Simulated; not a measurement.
# Ti2Cd (I4/mmm): charge-density difference against the sublattices in Python

Wanted for Ti2Cd (I4/mmm): a charge-density difference against the sublattices.

Computed with the Python package of the program. Level of theory: DFT PBEsol, plane waves, PAW.

### Step 1. The structure

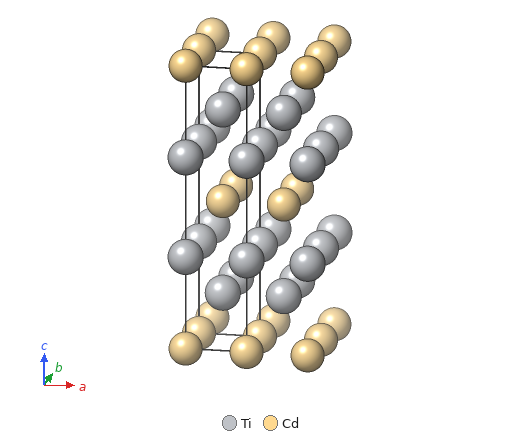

The structure that the script starts from, seen slightly off an axis (titanium light grey, cadmium orange). 2×2×1 cells are drawn. The cell is the conventional one. Atoms on cell faces are repeated.

No structure file is read: the coordinates are typed or built in the script.

### Step 2. The code

Input file run_drho.py:

```python
'''Density of Ti2Cd less that of its sublattices.'''

import warnings

import dft as az
import numpy as np

VECTORS = np.array([
    [-1.4325, 1.4325, 6.71],
    [1.4325, -1.4325, 6.71],
    [1.4325, 1.4325, -6.71],
])
SITES = [
    ('Ti', (0.324, 0.324, 0.0)),
    ('Ti', (0.676, 0.676, 0.0)),
    ('Cd', (0.0, 0.0, 0.0)),
]


def on_lattice(cell):
    crystal = az.Crystal(lattice=az.Lattice.of(cell))
    for symbol, position in SITES:
        crystal = crystal.atom(symbol, position)
    return crystal


def main() -> None:
    warnings.simplefilter('ignore', az.DeckWarning)

    # same cell, cutoff and mesh for the crystal and its parts
    def solve(crystal):
        return (
            crystal.calculation()
            .scf(tolerance=1e-09, extra_bands=16)
            .occupations(az.OccupationsMethod.FERMI_DIRAC, width=0.3)
            .functional(az.Functional.PBESOL)
            .basis(460, grid_basis='typed')
            .kpoints(14, 14, 14)
            .density()
            .run(threads=1)
        )


    whole = solve(on_lattice(VECTORS))
    difference = whole.density().channels[0].density_e_per_ang3.copy()
    binding = whole.report['free_energy_ev']
    for element in ['Ti', 'Cd']:
        part = az.Crystal(lattice=az.Lattice.of(VECTORS))
        for symbol, position in SITES:
            if symbol == element:
                part = part.atom(symbol, position)
        alone = solve(part)
        difference -= alone.density().channels[0].density_e_per_ang3
        binding -= alone.report['free_energy_ev']
        print(f'{element} sublattice: {alone.report["n_electrons"]:g} electrons, {alone.report["n_iterations"]} iterations')

    voxel = abs(np.linalg.det(VECTORS)) / difference.size
    print(f'energy of the crystal less its unpolarised sublattices: {binding / len(SITES):.4f} eV/atom')
    print(f'net charge of the difference {difference.sum() * voxel:.5f} e, charge rearranged {0.5 * np.abs(difference).sum() * voxel:.3f} e')
    print(f'extremes {difference.min():.4f} and {difference.max():.4f} e/A^3')
    for (symbol, position) in SITES:
        index = tuple(int(round(p * n)) % n for p, n in zip(position, difference.shape))
        print(f'  change of the pseudo-density at the grid point nearest {symbol}: {difference[index]:+.4f} e/A^3')


if __name__ == '__main__':
    main()
```

### Step 3. Launch

On the command line:

```console
$ python run_drho.py
```

Log:

```text
Ti sublattice: 24 electrons, 8 iterations
Cd sublattice: 20 electrons, 6 iterations
energy of the crystal less its unpolarised sublattices: -0.7788 eV/atom
net charge of the difference 0.00000 e, charge rearranged 0.368 e
extremes -0.0894 and 0.0473 e/A^3
  change of the pseudo-density at the grid point nearest Ti: -0.0216 e/A^3
  change of the pseudo-density at the grid point nearest Ti: -0.0216 e/A^3
  change of the pseudo-density at the grid point nearest Cd: -0.0894 e/A^3
```

Run time: 51 s. Hardware: 1 thread of Arm Neoverse V1, shared host; peak memory 0.76 GiB.

### Step 4. Run by run

One row for each of the 3 runs:

| run | system | energy (eV/atom) | volume (Å³/atom) | SCF cycles | CPU time (s) |
| --- | --- | --- | --- | --- | --- |
| 1 | Ti2Cd (3 atoms) | -4377.5123 | 18.36 | 8 | 22 |
| 2 | Ti (2 atoms) | -2473.3216 | 27.54 | 8 | 17 |
| 3 | Cd (1 atom) | -8183.5573 | 55.08 | 6 | 10 |

Energies are free energies F = E - TS of the smeared occupations. Totals carry meaning only in balanced differences at one level of theory.

### Step 5. Outcome

| quantity | value |
| --- | --- |
| crystal less its sublattices | -0.7788 eV/atom |
| runs compared | 3 |

All 3 runs converged, in 6 to 8 cycles. Notes:
- Densities and potentials on the grid are those of the valence electrons, and inside the cores they hang on the potentials used.
- Charge moved counts every rearrangement, bonding and polarisation too, and is no transfer between atoms; the bare sublattices are artificial references.
